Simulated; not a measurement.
## Single-point calculation of Si

- system: Si (Fd-3m, 2 atoms in the cell)
- method: DFT, PBE, plane waves, PAW, no spin polarisation

The structure derives from a Materials Project entry.

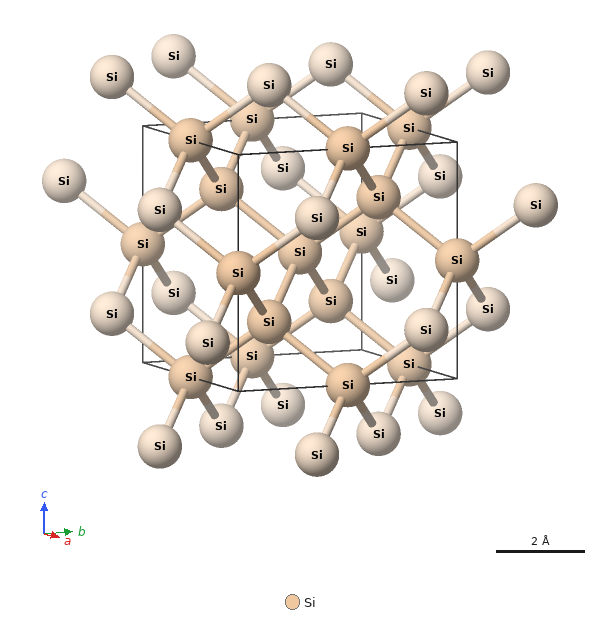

**Figure 1.** The input geometry (ball-and-stick view of the cell 4 times as large as that of the calculation, set on its symmetry axes, seen slightly off an axis; neighbours outside the cell are drawn fainter). Near neighbours in the crystal (not all of them lie inside the picture): Si has 4 Si at 2.37 Å.

### Input file
```yaml
crystal:
  lattice:
    - [0.0, 2.7350468774, 2.7350468774]
    - [2.7350468774, 0.0, 2.7350468774]
    - [2.7350468774, 2.7350468774, 0.0]
  atoms:
    - { symbol: Si, position: [0.75, 0.75, 0.75] }
    - { symbol: Si, position: [0.5, 0.5, 0.5] }
basis:
  ecutwfc: 420
kpoints:
  mp_grid: { grid: [8, 8, 8] }
hamiltonian:
  xc: pbe
scf:
  occupations: { method: gaussian, width: 0.02 }
  initial_density: { chi_scale: 0.3 }
output:
  forces: true
  eigenvalues: true
  stress: true
```

Hardware: 8 threads of Intel Xeon (Granite Rapids), 32 GiB of memory available, shared host.

Launch command:
```bash
dft run input.yaml --threads 8 --pin off --max-ram 20480MiB --backend cpu --events-out ev --progress --plain --runs-dir out
```

### The program's output
```
Engine: dft, x86_64-unknown-linux-gnu
Pseudopotentials: kind: paw
Pseudopotential: Si, paw, valence charge 4, recommended cutoff 420 eV (normal), Si.paw
Functional definition: PBE
  parameter kappa = 0.804
  parameter beta = 0.06672455060314922
  exchange = pbe_x(kappa = kappa, mu = beta*pi^2/3)
  correlation = pbe_c(beta = beta)
Crystal: 2 atoms, lattice volume = 40.919 Å³
Basis set: ecut = 420 eV, 821 PW (Γ), exchange–correlation on 54×54×54 points (8 copies of the dense FFT grid, shifted against one another)
Bands: 8, of which v1, the nominal top of the filled ones, is band 4 counted from 1 (3 counted from 0)
Symmetry: 48 space group operations
Space group: Fd-3m (ITA 227), of the structure as read, at distance tolerance 3.4e-5 Å
k-points: 29 of 512
Non-local potential: Si, projectors of the file, l = 0: 2, l = 1: 2, l = 2: 2
PAW form: soft (Blöchl's): semilocal exchange-correlation on the pseudo side does not see the compensation charge
PAW one-centre angular grid: Si, 110 points (default); XC on 64 Gauss nodes
Initial density: superposition of atomic densities (chi_scale 0.3, normalization cell)
Initial wavefunctions: pseudopotential atomic-orbital guess
Functional: x = pbe(κ = 0.804, μ = 0.2195149727645171), c = pbe(β = 0.06672455060314922)
SCF iter   1: F=—  HF=-1271.778191 eV  |F-HF|=—  |Δ(HF+E_count)|=         —  Δρ=4.49e-2  dr2=7.52e-1  ethr=3.10e-3  ⟨swp⟩=6.1  Hψ=2077  notcnv=0
preconditioner: auto → none  [insulator: Δε(μ)=0.932 eV  Ē_g=9.483 eV  σ=0.020 eV  W_gap=1.00  n_scr=8 (ndim 8)  ℏωp=16.4 eV  f_vac=0.000  D(μ)=0.00/eV (n_scr^D=0)  ε∞_Penn≈4.0]
SCF iter   2: F=—  HF=-1271.636225 eV  |F-HF|=—  |Δ(HF+E_count)|=   1.42e-1  Δρ=2.01e-2  dr2=1.30e-1  ethr=3.10e-3  ⟨swp⟩=2.1  Hψ=549  notcnv=0
SCF iter   3: F=—  HF=-1271.616085 eV  |F-HF|=—  |Δ(HF+E_count)|=   2.01e-2  Δρ=1.52e-3  dr2=5.81e-4  ethr=1.62e-3  ⟨swp⟩=1.8  Hψ=268  notcnv=0
SCF iter   4: F=—  HF=-1271.616491 eV  |F-HF|=—  |Δ(HF+E_count)|=   4.06e-4  Δρ=2.28e-4  dr2=1.19e-5  ethr=7.26e-6  ⟨swp⟩=2.0  Hψ=464  notcnv=0
SCF iter   5: F=—  HF=-1271.616497 eV  |F-HF|=—  |Δ(HF+E_count)|=   6.15e-6  Δρ=4.54e-5  dr2=9.76e-7  ethr=1.49e-7  ⟨swp⟩=2.3  Hψ=337  notcnv=0
SCF iter   6: F=-1271.616497 eV  HF=-1271.616497 eV  |F-HF|=3.49e-9  |Δ(HF+E_count)|=   2.83e-7  Δρ=4.87e-6  dr2=1.63e-8  ethr=1.25e-9  ⟨swp⟩=5.6  Hψ=1229  notcnv=0
SCF 1 converged in 6 iterations: F = -1271.616497 eV  dr2 = 1.63e-8
  greatest PAW one-centre occupation: 0.633 electrons in one spin orbital (limit 2), on the Si atom at site 1 (counted from 0), in its partial waves of l = 0
```

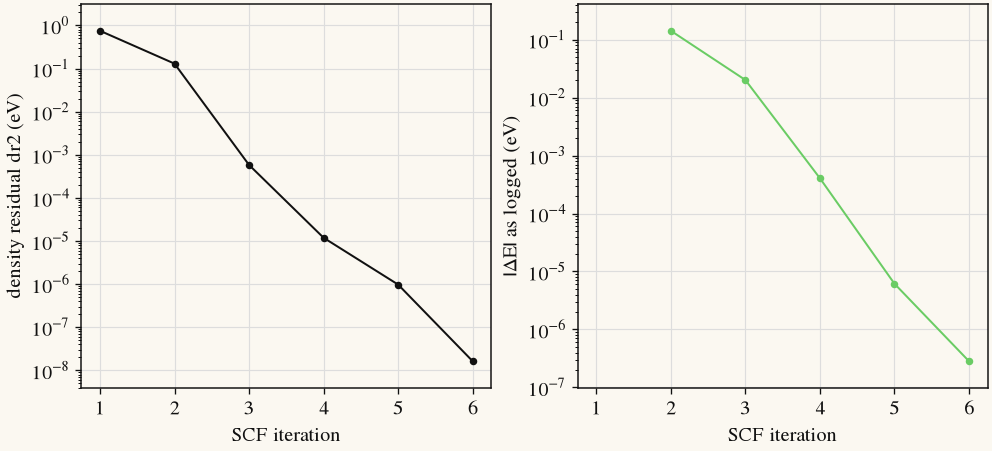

**Figure 2.** Convergence of the self-consistent field: density residual dr2 and size of the energy change against the SCF iteration. The residual falls at every step.

```
SCF converged after 6 iterations
Free energy (F): -1271.616497 eV
Harris-Foulkes:  -1271.616497 eV  (|F-HF|=3.49e-9)
Internal energy: -1271.616497 eV  (E = F + TS)
E sigma→0 (E₀):  -1271.616497 eV
Fermi energy:    6.329147 eV
--- Per-component energies (eV) ---
  E_band       = 8.030442
  E_kinetic    = 80.156776
  E_local      = -56.161983  (includes V_loc(G=0)·N_el)
  E_nonlocal   = 51.744002
  E_hartree    = 15.187522
  E_xc         = -110.122787
  E_vxc        = -93.154935  (∫ρ·V_xc dr)
  E_paw        = -1025.534035  (= ΣΔE_a)
  E_vpaw       = -4.927592  (= ΣTr[D̂ρ^β])
  E_aug_tail   = 0.000013  (compensation charges beyond the density's cutoff)
  E_ewald      = -226.886004
  E_smearing   = -0.000000  (= −TS)
  E_closure    = 0.000000  (closes the sum)
  Σ components = -1271.616497   (vs F -1271.616497, Δ=0.00e0)
--- Forces (eV/Å), atoms counted from 1 ---
  atom   1  Si    -0.00000000     0.00000000     0.00000000
  atom   2  Si    -0.00000000     0.00000000    -0.00000000
  max |Σ_I F_I| component: 3.47e-17 eV/Å
--- Stress (GPa, compression-positive) ---
        0.011417      -0.000000       0.000000
       -0.000000       0.011417       0.000000
        0.000000       0.000000       0.011417
  P = ⅓ Tr σ = 0.0114 GPa (0.114 kbar)
--- Band table (eV; the first three rows and the last of 29) ---
  k-point 0: bands = ["-5.8087", "6.0051", "6.0051", "6.0051", "8.5564", "8.5564", "8.5564", "9.1215"]
  k-point 1: bands = ["-5.6084", "4.4125", "5.7222", "5.7222", "8.4403", "8.9719", "8.9719", "10.5250"]
  k-point 2: bands = ["-5.0243", "2.1174", "5.2592", "5.2592", "7.9565", "9.4903", "9.4903", "12.7441"]
  k-point 28: bands = ["-1.5885", "-1.5885", "2.2449", "2.2449", "10.2742", "10.2742", "10.9285", "10.9285"]
```

### Key numbers

- outcome: converged
- space group (tolerance 0.01 Å): Fd-3m (227)
- electrons treated: 8
- free energy: −1271.6165 eV
- Fermi energy: 6.329 eV
- gap on the k-point mesh: 0.65 eV
- pressure: 0.01 GPa
- largest force (length of the vector): under 0.001 eV/Å
- peak memory: 0.33 GiB

### Notes

Settings chosen away from the usual ones: scf.initial_density.chi_scale set to 0.3.

The run behind this (2 atoms in its input) took 0.18 s on 8 threads of Intel Xeon 6975P-C (Granite Rapids). The machine was shared, so the time is rough. The program was a development build.
